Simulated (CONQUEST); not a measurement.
**A series of single points on HfO₂**

System: HfO₂ (Pca2₁, 12 atoms in the cell).
Method: Kohn-Sham DFT of a periodic cell, PBEsol, PseudoDojo NC PBEsol, no spin polarisation (CONQUEST 1.3).

The 7 runs differ only in the geometry, by an even scaling of the cell at fixed fractional positions. The structure derives from a Materials Project entry.

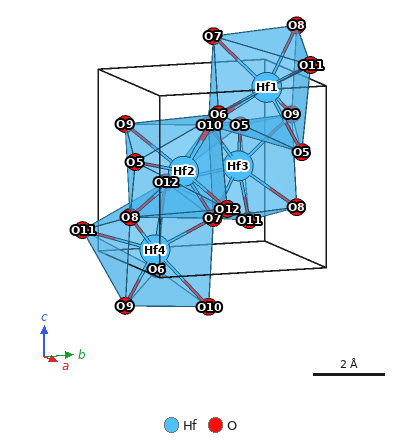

Figure 1. The structure of run 4 (polyhedral view of the cell of the calculation, seen slightly off an axis; polyhedra are completed across the faces of the cell; atoms are numbered from 1 in the order of the input).

**Input of run 4**
```
IO.Title HfO2
IO.Coordinates coords.dat
IO.FractionalAtomicCoords T
IO.Iprint 2
IO.Iprint_init 1
General.NumberOfSpecies 2
General.PseudopotentialType hamann
AtomMove.TypeOfRun static
AtomMove.FullStress T
Grid.PointsAlongX 60
Grid.PointsAlongY 60
Grid.PointsAlongZ 60
DM.SolutionMethod diagon
Diag.MPMesh T
Diag.GammaCentred T
Diag.MPMeshX 4
Diag.MPMeshY 4
Diag.MPMeshZ 4
Diag.kT 0.00183747
minE.SCTolerance 1e-6
SC.MaxIters 100
IO.AtomChargeOutput T
%block ChemicalSpeciesLabel
1 178.490 Hf
2 16.000 O
%endblock
```

Command:
```bash
OMP_NUM_THREADS=1 Conquest
```

Lattice vectors (Å) and fractional positions of run 4:
```
   5.004764    0.000000    0.000000
   0.000000    5.032685    0.000000
   0.000000    0.000000    5.219463
Hf  0.732521  0.741440  0.966994
Hf  0.732521  0.241440  0.533006
Hf  0.267479  0.741440  0.466994
Hf  0.267479  0.241440  0.033006
O   0.928645  0.879267  0.632127
O   0.928645  0.379267  0.867873
O   0.539883  0.492292  0.233949
O   0.539883  0.992292  0.266051
O   0.460117  0.992292  0.766051
O   0.460117  0.492292  0.733949
O   0.071355  0.879267  0.132127
O   0.071355  0.379267  0.367873
```

Run 5 has the same physical settings and fractional positions; its lattice vectors (Å) are:
```
   5.037909    0.000000    0.000000
   0.000000    5.066015    0.000000
   0.000000    0.000000    5.254030
```

**Results, with one run withheld**

| run | volume per atom (Å³) | free energy per atom, from the lowest run given (meV) | pressure (GPa) | gap on the mesh (eV) |
| --- | --- | --- | --- | --- |
| 1 | 10.298 | 49.48 | 21.96 | 4.45 |
| 2 | 10.517 | 24.38 | 14.96 | 4.37 |
| 3 | 10.736 | 8.18 | 8.83 | 4.30 |
| 4 | 10.955 | 0.00 | 3.19 | 4.23 |
| 5 | 11.175 | ? | ? | ? |
| 6 | 11.394 | 4.63 | −6.38 | 4.09 |
| 7 | 11.613 | 16.20 | −10.50 | 4.03 |

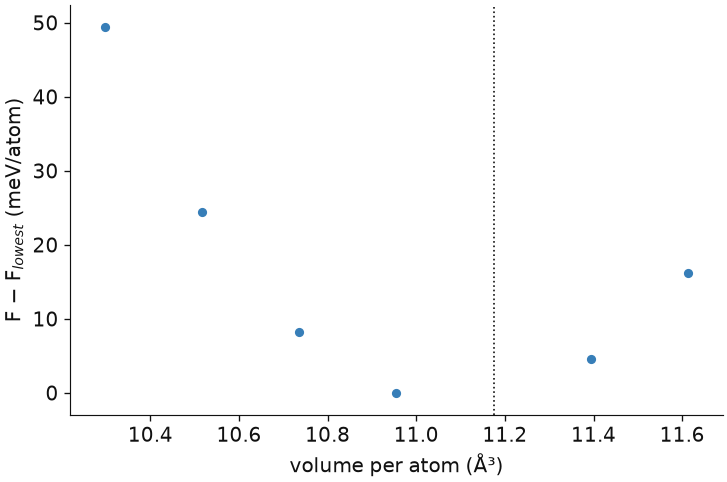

Figure 2. Free energy per atom of the runs given; the dotted line marks run 5.

Estimate the energy of run 5 from the others.

A cubic polynomial in V^(−2/3) (the Birch–Murnaghan form), fitted to the 6 runs given, misses them by at most 0.02 meV per atom. With x = V^(−2/3) − 0.20338 Å⁻², it reads F = 1.2503 + 2278.5 x + 4.8558e+05 x² + 99839 x³ (meV per atom). At run 5 it gives −0.97 meV per atom, and the run itself gives −0.89. The slope of the fit gives a pressure −dF/dV of −1.80 GPa there, and the run prints −1.75 GPa. The fit has its minimum at 11.094 Å³ per atom, where V d²F/dV² gives 252 GPa. Cell shape and fractional positions are held, so this is the stiffness under even scaling; the relaxed bulk modulus wasn't computed. The gap on the mesh goes, without turning, from 4.45 eV in run 1 to 4.03 eV in run 7; run 5 has 4.16 eV. These are gaps of this functional on this mesh, which can miss the band edges; they aren't the measured gap.

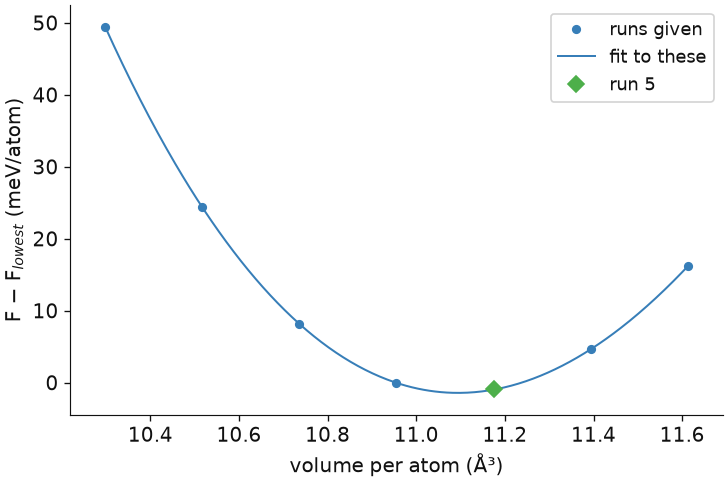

Figure 3. The fit and the withheld run.

**Some lines of the output (run 5)**
```
[...]
      Using Fermi-Dirac smearing
          DFT Total Energy                 :      -357.328654266737885 Ha
          DFT Total Energy                 :      -357.883574448330251 Ha
          DFT Total Energy                 :      -358.185753879715321 Ha
          DFT Total Energy                 :      -358.175490989291688 Ha
          DFT Total Energy                 :      -358.185827311402591 Ha
          DFT Total Energy                 :      -358.186865232354307 Ha
          DFT Total Energy                 :      -358.186890523702687 Ha
          DFT Total Energy                 :      -358.186890761186419 Ha
          DFT Total Energy                 :      -358.186890762084943 Ha
      |* DFT total energy        =      -358.186890762084943 Ha
    force: Average pressure:     -1.74943398 GPa
```

Notes: Spin–orbit coupling is left out, which matters for Hf. With a small basis of atomic orbitals these values can differ much from converged plane-wave results.

Cost: 7 timed runs behind this (PBEsol equation of state) took 2.7 to 2.9 min of wall time each (median 2.8 min), on one thread of Intel Xeon 6975P-C (Granite Rapids). The hosts were shared with other jobs.
